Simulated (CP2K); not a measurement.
## Electronic structure of ScCuO₂ in real space

Input

```
&GLOBAL
  PROJECT sccuo2_scf
  RUN_TYPE ENERGY_FORCE
  PRINT_LEVEL LOW
&END GLOBAL
&FORCE_EVAL
  METHOD QS
  STRESS_TENSOR ANALYTICAL
  &DFT
    BASIS_SET_FILE_NAME BASIS_MOLOPT_UZH
    POTENTIAL_FILE_NAME POTENTIAL_UZH
    &MGRID
      CUTOFF 600
      REL_CUTOFF 60
      NGRIDS 5
    &END MGRID
    &QS
      METHOD GPW
      EPS_DEFAULT 1.0E-10
    &END QS
    &KPOINTS
      SCHEME MONKHORST-PACK 10 10 10
      GAMMA_CENTERED T
      SYMMETRY T
      SYMMETRY_BACKEND SPGLIB
    &END KPOINTS
    &SCF
      SCF_GUESS ATOMIC
      EPS_SCF 1.0E-6
      MAX_SCF 100
      ADDED_MOS 20
      CHOLESKY OFF
      EPS_EIGVAL 1.0E-7
      &DIAGONALIZATION ON
        ALGORITHM STANDARD
      &END DIAGONALIZATION
      &MIXING ON
        METHOD BROYDEN_MIXING
        ALPHA 0.4
        BETA 1.5
        NBUFFER 8
      &END MIXING
      &SMEAR ON
        METHOD FERMI_DIRAC
        ELECTRONIC_TEMPERATURE [K] 580.226
      &END SMEAR
    &END SCF
    &XC
      &XC_FUNCTIONAL PBE
      &END XC_FUNCTIONAL
    &END XC
    &PRINT
      &KPOINTS ON
      &END KPOINTS
      &MULLIKEN ON
      &END MULLIKEN
      &MO ON
        ENERGIES T
        OCCUPATION_NUMBERS T
        &EACH
          QS_SCF 0
        &END EACH
        ADD_LAST NUMERIC
      &END MO
      &LOWDIN ON
      &END LOWDIN
      &HIRSHFELD ON
        SHAPE_FUNCTION DENSITY
      &END HIRSHFELD
      &E_DENSITY_CUBE ON
        STRIDE 2
      &END E_DENSITY_CUBE
      &V_HARTREE_CUBE ON
        STRIDE 2
      &END V_HARTREE_CUBE
      &ELF_CUBE ON
        STRIDE 2
      &END ELF_CUBE
    &END PRINT
  &END DFT
  &SUBSYS
    &CELL
      A 5.9912180337 0.0000000000 0.0000000000
      B 5.1283350447 3.0975592322 0.0000000000
      C 5.1283350446 1.4285935281 2.7484529701
      PERIODIC XYZ
    &END CELL
    &COORD
      SCALED
      Cu  0.0040100000 -0.0024300000 0.0002330000
      Sc  0.4845080000 0.5138060000 0.4990340000
      O   0.8860420000 0.8917240000 0.8918030000
      O   0.1077150000 0.1059190000 0.0994550000
    &END COORD
    &KIND Cu
      BASIS_SET TZVP-MOLOPT-PBE-GTH-q11
      POTENTIAL GTH-PBE-q11
    &END KIND
    &KIND Sc
      BASIS_SET TZVP-MOLOPT-PBE-GTH-q11
      POTENTIAL GTH-PBE-q11
    &END KIND
    &KIND O
      BASIS_SET TZVP-MOLOPT-PBE-GTH-q6
      POTENTIAL GTH-PBE-q6
    &END KIND
    &PRINT
      &ATOMIC_COORDINATES ON
      &END ATOMIC_COORDINATES
      &CELL ON
      &END CELL
      &SYMMETRY ON
      &END SYMMETRY
    &END PRINT
  &END SUBSYS
  &PRINT
    &FORCES ON
    &END FORCES
    &STRESS_TENSOR ON
    &END STRESS_TENSOR
  &END PRINT
&END FORCE_EVAL
```

Run with:

```sh
OMP_NUM_THREADS=1 cp2k.psmp -i sccuo2_scf.inp -o sccuo2_scf.out
```

Below, planes, directions and counts refer to the conventional cell (a = 3.22 Å, b = 3.22 Å, c = 5.99 Å, α = 74.43°, β = 74.43°, γ = 60.00°).

Space group P1; changed on purpose from its base cell (atoms moved at random by about 0.05 A); not relaxed (largest force 1.7 eV/Å); computed pressure about 4 GPa in this cell.

The calculation used Kohn-Sham DFT of a periodic cell, PBE, GTH-PBE with UZH-TZVP basis in CP2K 2026.2.

The density is the valence pseudo-density of a pseudopotential calculation; it isn't the true density close to the nuclei.

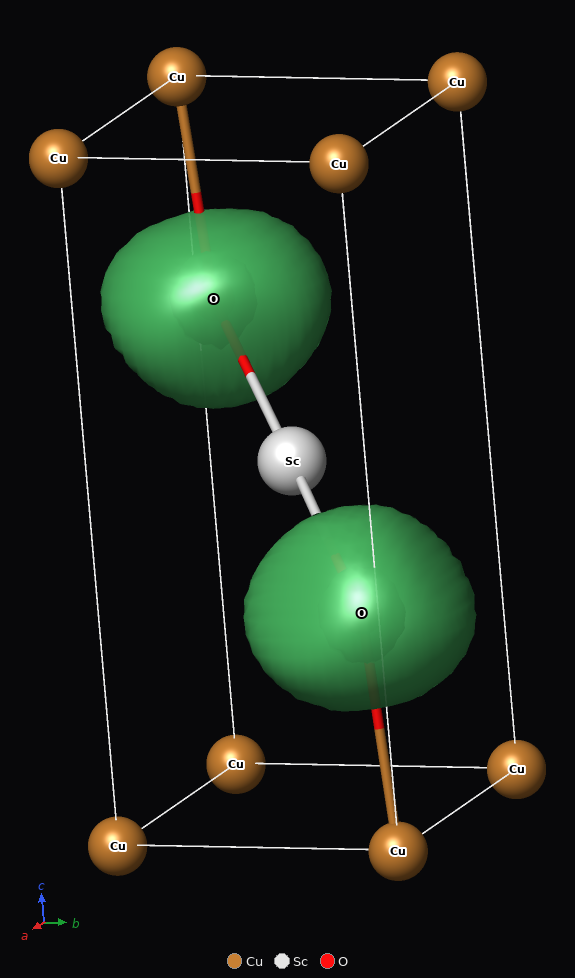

Figure 1. Isosurface of the electron localisation function at 0.7 (green), seen slightly off an axis. Core shells and regions of very low density are left out. Sticks mark near contacts.

What do the ELF domains correspond to?

The ELF exceeds this value in two regions wrapped around O (the valence shell of each), counted in one cell of 4 atoms. Regions shared between cells count once.


Cu–O (1.77 Å): the ELF peaks at about 0.85 in the valence shell of O, 0.6 Å from its nucleus, and is about 0.25 at the midpoint; no localised pair shows between them. Sc–O (2.07 Å): the ELF peaks at about 0.85 in the valence shell of O, 0.5 Å from its nucleus, and drops to about 0.15 between the two atoms: no localised pair shows between them.

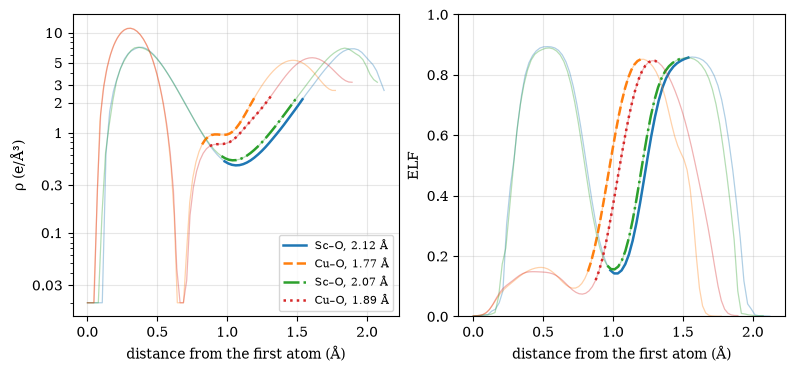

Figure 2. Valence charge density (pseudo) and ELF along straight lines between neighbouring atoms. Thin, pale parts lie inside the atomic spheres.

What can be read from the curves?

Sc–O (2.12 Å): ρ at the midpoint is about 0.47 e/Å³; the ELF peaks at about 0.85 in the valence shell of O, 0.6 Å from its nucleus, and drops to about 0.15 between the two atoms: no shared electron pair shows on this line.
Cu–O (1.77 Å): ρ at the midpoint is about 0.95 e/Å³; the ELF peaks at about 0.85 in the valence shell of O, 0.6 Å from its nucleus, and is about 0.25 at the midpoint: no localised pair shows between them.
Sc–O (2.07 Å): the density is about 0.53 e/Å³ at the midpoint; the ELF peaks at about 0.85 in the valence shell of O, 0.5 Å from its nucleus, and drops to about 0.15 between the two atoms; no shared electron pair shows on this line.
Cu–O (1.89 Å): ρ at the midpoint is about 0.77 e/Å³; the ELF peaks at about 0.85 in the valence shell of O, 0.6 Å from its nucleus, and is about 0.25 at the midpoint: no shared electron pair shows on this line.

Does the calculation make it a metal, or give it a gap?

It is gapped, with a Kohn–Sham gap of 2.1 eV on the k-point mesh, an upper bound to the gap of this method.

Cost: the PBE single point behind this (4 atoms in its input) took 8.1 min of wall time on one thread of Arm Neoverse V2. The host was shared, so the time is rough.
